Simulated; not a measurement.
# BeS: a line through a two-coordinate scan, part 2 of 2

One line of a two-coordinate grid on BeS (F-43m, No. 216; 2 atoms in the cell): normal strain along x is varied, at amplitude of mode 4 (577 cm⁻¹) = −0.092 Å.

DFT PBEsol, scalar-relativistic, plane waves, PAW. The steps go on from the part before.

## (6) Point (−0.092 Å, −2.33 %)

The COD entry's cell or inner coordinates are ideal or old and differ from later refinements, so a difference from it is no clean test against experiment.

Input file input.yaml:

```yaml
crystal:
  lattice:
    - [0.0, 2.4189899955, 2.4189899955]
    - [2.3626275286, 0.0, 2.4189899955]
    - [2.3626275286, 2.4189899955, 0.0]
  atoms:
    - { symbol: Be, position: [0.019016201, -0.019016201, -0.019016201] }
    - { symbol: S, position: [0.7446544764, 0.7553455236, 0.7553455236] }
basis:
  ecutwfc: 520.0
kpoints:
  mp_grid: { grid: [8, 8, 8] }
hamiltonian:
  xc: pbesol
scf:
  occupations: { method: gaussian, width: 0.05 }
output:
  forces: true
  stress: true
  eigenvalues: true
```

Run with:

```bash
> dft run input.yaml --threads 1 --pin off --max-ram 2048MiB --backend cpu --events-out ev --progress --plain --runs-dir out
```

The log of the run, shortened:

```text
[...]
SCF converged after 6 iterations
Free energy (F): -977.375826 eV
[...]
E sigma→0 (E₀):  -977.375826 eV
Fermi energy:    7.188008 eV
[...]
--- Forces (eV/Å), atoms counted from 1 ---
  atom   1  Be     1.04470216     0.00000000    -0.00000000
  atom   2  S     -1.04469793     0.00000000    -0.00000000
[...]
--- Stress (GPa, compression-positive) ---
        4.033888       0.000000      -0.000000
        0.000000       2.662367       3.850360
       -0.000000       3.850360       2.662367
  P = ⅓ Tr σ = 3.1195 GPa (31.195 kbar)
--- Band table (eV; the first three rows and the last of 95) ---
  k-point 0: bands = ["-8.2643", "5.1715", "5.7814", "5.9860", "11.1358", "11.1590", "11.4757", "11.6471"]
[...]
```

Run time: 2.1 s. Hardware: 1 thread of Arm Neoverse V2, shared host; peak memory 0.3 GiB.

On the map this point reads 68 meV.

## (7) The run at (−0.092 Å, 0.00 %)

input.yaml: that of step 6 with these lines changed.

```diff
@@ -3,4 +3,4 @@
     - [0.0, 2.4189899955, 2.4189899955]
-    - [2.3626275286, 0.0, 2.4189899955]
-    - [2.3626275286, 2.4189899955, 0.0]
+    - [2.4189899955, 0.0, 2.4189899955]
+    - [2.4189899955, 2.4189899955, 0.0]
   atoms:
```

Run with:

```bash
> dft run input.yaml --threads 1 --pin off --max-ram 2048MiB --backend cpu --events-out ev --progress --plain --runs-dir out
```

The log of the run, shortened:

```text
[...]
SCF converged after 6 iterations
Free energy (F): -977.384725 eV
[...]
E sigma→0 (E₀):  -977.384725 eV
Fermi energy:    6.997503 eV
[...]
--- Forces (eV/Å), atoms counted from 1 ---
  atom   1  Be     1.00295044     0.00000000    -0.00000000
  atom   2  S     -1.00294943     0.00000000    -0.00000000
[...]
--- Stress (GPa, compression-positive) ---
        0.320876       0.000000      -0.000000
        0.000000       0.958562       3.292392
       -0.000000       3.292392       0.958562
  P = ⅓ Tr σ = 0.7460 GPa (7.460 kbar)
--- Band table (eV; the first three rows and the last of 95) ---
  k-point 0: bands = ["-8.3798", "4.9387", "5.4232", "5.7388", "10.8683", "10.8715", "11.1929", "11.2040"]
[...]
```

Wall time 2.7 s (1 thread of Arm Neoverse V2, shared host); peak memory 0.3 GiB.

Energy on the map's scale: 59 meV.

## (8) Point (−0.092 Å, 2.33 %)

input.yaml: that of step 7 with these lines changed.

```diff
@@ -3,4 +3,4 @@
     - [0.0, 2.4189899955, 2.4189899955]
-    - [2.4189899955, 0.0, 2.4189899955]
-    - [2.4189899955, 2.4189899955, 0.0]
+    - [2.4753524624, 0.0, 2.4189899955]
+    - [2.4753524624, 2.4189899955, 0.0]
   atoms:
```

Run with:

```bash
> dft run input.yaml --threads 1 --pin off --max-ram 2048MiB --backend cpu --events-out ev --progress --plain --runs-dir out
```

The log of the run, shortened:

```text
[...]
SCF converged after 6 iterations
Free energy (F): -977.378721 eV
[...]
E sigma→0 (E₀):  -977.378721 eV
Fermi energy:    6.746681 eV
[...]
--- Forces (eV/Å), atoms counted from 1 ---
  atom   1  Be     0.95504687     0.00000000     0.00000000
  atom   2  S     -0.95504707     0.00000000    -0.00000000
[...]
--- Stress (GPa, compression-positive) ---
       -3.206607       0.000000      -0.000000
        0.000000      -0.485536       2.760781
       -0.000000       2.760781      -0.485536
  P = ⅓ Tr σ = -1.3926 GPa (-13.926 kbar)
--- Band table (eV; the first three rows and the last of 95) ---
  k-point 0: bands = ["-8.4890", "4.7218", "5.0770", "5.5067", "10.5477", "10.6198", "10.8334", "10.9288"]
[...]
```

Run time: 2.2 s. Hardware: 1 thread of Arm Neoverse V2, shared host; peak memory 0.31 GiB.

Energy on the map's scale: 65 meV.

## (9) Point (−0.092 Å, 4.67 %)

input.yaml: that of step 8 with these lines changed.

```diff
@@ -3,4 +3,4 @@
     - [0.0, 2.4189899955, 2.4189899955]
-    - [2.4753524624, 0.0, 2.4189899955]
-    - [2.4753524624, 2.4189899955, 0.0]
+    - [2.5319568283, 0.0, 2.4189899955]
+    - [2.5319568283, 2.4189899955, 0.0]
   atoms:
```

Run with:

```bash
> dft run input.yaml --threads 1 --pin off --max-ram 2048MiB --backend cpu --events-out ev --progress --plain --runs-dir out
```

The log of the run, shortened:

```text
Warning: RAYON_NUM_THREADS=1 ignored (pool sized by the plan → 1); use --threads N
[...]
[... 4 set-up lines as earlier in the session ...]
[...]
Crystal: 2 atoms, lattice volume = 29.632 Å³
Basis set: ecut = 520 eV, 805 PW (Γ), exchange–correlation on 54×54×54 points (8 copies of the dense FFT grid, shifted against one another)
Bands: 8, of which v1, the nominal top of the filled ones, is band 4 counted from 1 (3 counted from 0)
[... 1 set-up line as earlier in the session ...]
Space group: Imm2 (ITA 44), of the structure as read, at distance tolerance 3.1e-5 Å
k-points: 95 of 512 (time reversal used)
[...]
SCF iter   1: F=—  HF=-977.359811 eV  |F-HF|=—  |Δ(HF+E_count)|=         —  Δρ=3.37e-3  dr2=4.77e-3  ethr=1.77e-3  ⟨swp⟩=5.4  Hψ=6258  notcnv=0
[...]
SCF iter   6: F=-977.358460 eV  HF=-977.358460 eV  |F-HF|=1.12e-10  |Δ(HF+E_count)|=   2.07e-8  Δρ=1.55e-6  dr2=6.62e-10  ethr=7.00e-10  ⟨swp⟩=2.1  Hψ=2651  notcnv=0
[...]
SCF converged after 6 iterations
Free energy (F): -977.358460 eV
[...]
E sigma→0 (E₀):  -977.358460 eV
Fermi energy:    6.510444 eV
[...]
--- Forces (eV/Å), atoms counted from 1 ---
  atom   1  Be     0.90121688     0.00000000    -0.00000000
  atom   2  S     -0.90121729     0.00000000    -0.00000000
[...]
--- Stress (GPa, compression-positive) ---
       -6.563097      -0.000000      -0.000000
       -0.000000      -1.704966       2.254174
       -0.000000       2.254174      -1.704966
  P = ⅓ Tr σ = -3.3243 GPa (-33.243 kbar)
--- Band table (eV; the first three rows and the last of 95) ---
  k-point 0: bands = ["-8.5927", "4.5192", "4.7407", "5.2878", "10.1603", "10.3876", "10.5558", "10.6807"]
[...]
```

It took 2.6 s on 1 thread of Arm Neoverse V2, shared host; peak memory 0.3 GiB.

Energy on the map's scale: 86 meV.

## (10) Grid point (−0.092 Å, 7.00 %)

input.yaml: that of step 9 with these lines changed.

```diff
@@ -3,4 +3,4 @@
     - [0.0, 2.4189899955, 2.4189899955]
-    - [2.5319568283, 0.0, 2.4189899955]
-    - [2.5319568283, 2.4189899955, 0.0]
+    - [2.5883192952, 0.0, 2.4189899955]
+    - [2.5883192952, 2.4189899955, 0.0]
   atoms:
```

Run with:

```bash
> dft run input.yaml --threads 1 --pin off --max-ram 2048MiB --backend cpu --events-out ev --progress --plain --runs-dir out
```

The log of the run, shortened:

```text
[...]
SCF converged after 6 iterations
Free energy (F): -977.324875 eV
[...]
E sigma→0 (E₀):  -977.324875 eV
Fermi energy:    6.289569 eV
[...]
--- Forces (eV/Å), atoms counted from 1 ---
  atom   1  Be     0.84240005     0.00000000    -0.00000000
  atom   2  S     -0.84240051     0.00000000    -0.00000000
[...]
--- Stress (GPa, compression-positive) ---
       -9.721751      -0.000000      -0.000000
        0.000000      -2.716591       1.777345
       -0.000000       1.777345      -2.716591
  P = ⅓ Tr σ = -5.0516 GPa (-50.516 kbar)
--- Band table (eV; the first three rows and the last of 95) ---
  k-point 0: bands = ["-8.6902", "4.3315", "4.4171", "5.0833", "9.7501", "10.1719", "10.3326", "10.4490"]
[...]
```

It took 2.5 s on 1 thread of Arm Neoverse V2, shared host; peak memory 0.31 GiB.

Energy on the map's scale: 119 meV.

## (11) Changed: mp_grid.shift [0.5, 0.5, 0.5], accuracy high

input.yaml: that of step 10 with these lines changed.

```diff
@@ -11,3 +11,3 @@
 kpoints:
-  mp_grid: { grid: [8, 8, 8] }
+  mp_grid: { grid: [8, 8, 8], shift: [0.5, 0.5, 0.5] }
 hamiltonian:
@@ -18,3 +18,4 @@
   forces: true
+  eigenvalues: true
   stress: true
-  eigenvalues: true
+accuracy: high
```

Run with:

```bash
> dft run input.yaml --threads 1 --pin off --max-ram 2048MiB --backend cpu --events-out ev --progress --plain --runs-dir out
```

The log of the run, shortened:

```text
Warning: crystal.symmetry: narrowed to the stabiliser of the k-point mesh — unitary ops 4 → 2; excluded 2 operations that carry a point of the 8×8×8 mesh (shift [0.5, 0.5, 0.5]) off the mesh (the run samples exactly the mesh kpoints.mp_grid names, as under crystal.symmetry.detect: false, [...]
Warning: RAYON_NUM_THREADS=1 ignored (pool sized by the plan → 1); use --threads N
[...]
[... 4 set-up lines as earlier in the session ...]
[...]
Crystal: 2 atoms, lattice volume = 30.291 Å³
Basis set: ecut = 520 eV, 821 PW (Γ), exchange–correlation on 60×64×64 points (8 copies of the dense FFT grid, shifted against one another)
Bands: 8, of which v1, the nominal top of the filled ones, is band 4 counted from 1 (3 counted from 0)
Symmetry: 2 space group operations
k-points: 144 of 512 (time reversal used)
[...]
SCF iter   1: F=—  HF=-977.326411 eV  |F-HF|=—  |Δ(HF+E_count)|=         —  Δρ=3.27e-3  dr2=4.68e-3  ethr=1.77e-3  ⟨swp⟩=5.3  Hψ=9460  notcnv=0
[...]
SCF iter   8: F=-977.325048 eV  HF=-977.325048 eV  |F-HF|=1.14e-13  |Δ(HF+E_count)|=  7.50e-12  Δρ=5.98e-8  dr2=1.05e-12  ethr=1.00e-12  ⟨swp⟩=5.8  Hψ=4195  notcnv=0
[...]
SCF converged after 8 iterations
Free energy (F): -977.325048 eV
[...]
E sigma→0 (E₀):  -977.325048 eV
Fermi energy:    6.359922 eV
[...]
--- Forces (eV/Å), atoms counted from 1 ---
  atom   1  Be     0.84265315     0.00011972     0.00011972
  atom   2  S     -0.84265329    -0.00011971    -0.00011971
[...]
--- Stress (GPa, compression-positive) ---
       -9.723647      -0.002247      -0.002247
       -0.002247      -2.719395       1.774497
       -0.002247       1.774497      -2.719395
  P = ⅓ Tr σ = -5.0541 GPa (-50.541 kbar)
--- Band table (eV; the first three rows and the last of 144) ---
  k-point 0: bands = ["-8.6486", "4.0375", "4.3342", "5.0412", "9.8055", "10.2603", "10.4447", "10.7108"]
[...]
```

It took 4.7 s on 1 thread of Arm Neoverse V2, shared host; peak memory 0.35 GiB.

```csv
run,ending,energy change,pressure (GPa),gap (eV),force (eV/Å),cycles,time
step 10,converged,0,-5.1,2.41,0.84,6,2.5 s
variant,converged,-0.1 meV/atom,-5.1,2.64,0.84,8,4.7 s
```

Changing the k-point mesh and accuracy level moves the energy by -0.1 meV/atom, and the gap on the mesh goes from 2.41 to 2.64 eV. A gap read on a mesh depends on which points the mesh holds, and a coarse mesh shifts the density too. Cost: 8 SCF cycles against 6, 4.7 s against 2.5 s.

## (12) The line in numbers

The summary covers parts 1 to 2.

| normal strain along x (%) | step | energy (meV) | slope (meV per %) | pressure (GPa) | band gap on the k-mesh (eV) | largest force on an atom (eV/Å) |
| --- | --- | --- | --- | --- | --- | --- |
| −7.00 | 3 | 134 | −21.3 | 8.7 | 2.08 | 1.11 |
| −4.67 | 5 | 93 | −14.0 | 5.8 | 2.25 | 1.08 |
| −2.33 | 6 | 68 | −7.1 | 3.1 | 2.40 | 1.04 |
| 0.00 | 7 | 59 | −0.6 | 0.7 | 2.52 | 1.00 |
| 2.33 | 8 | 65 | 5.7 | −1.4 | 2.48 | 0.95 |
| 4.67 | 9 | 86 | 11.6 | −3.3 | 2.45 | 0.90 |
| 7.00 | 10 | 119 | 17.2 | −5.1 | 2.41 | 0.84 |

Energies count from the relaxed high-symmetry cell. Slopes come from the forces (and the stress, where the cell changes), not from differences of energies.

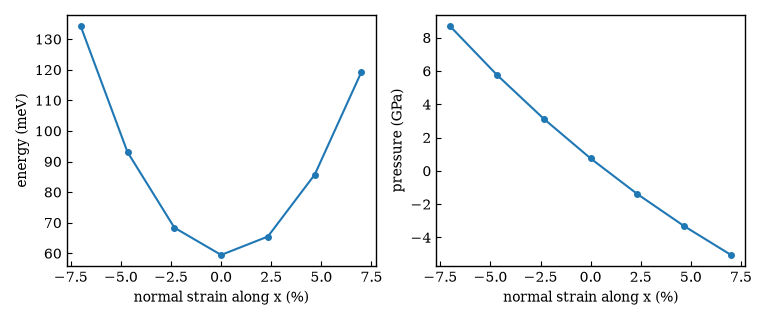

Energy and pressure along the line.

```csv
run,outcome
"step 4, run with ecutrho_ratio 12, chi_scale 0.0, lower_state_search light (against step 3)",0.0 meV/atom
"step 11, run with mp_grid.shift [0.5, 0.5, 0.5], accuracy high (against step 10)",-0.1 meV/atom; the gap on the mesh goes from 2.41 to 2.64 eV
```

**Reading.** Along the line the energy is lowest at 0.00 %, 59 meV from the zero. Energies and slopes round the minimum, fitted together, put the minimum at 0.210 %, with a curvature of about 2.7 meV per %². The well is lopsided: two grid steps out, the energy rises by 34 meV towards smaller values and 26 meV towards larger ones. The highest point computed, at −7.00 %, lies 75 meV above the lowest. This is one cut through a surface in two coordinates; the map's lowest point lies off it. A rigid map gives upper bounds: relaxing the other coordinates can only lower a point.

The gaps are Kohn-Sham values of a semilocal functional, not quasiparticle or optical gaps. Such gaps usually fall short of the measured ones.
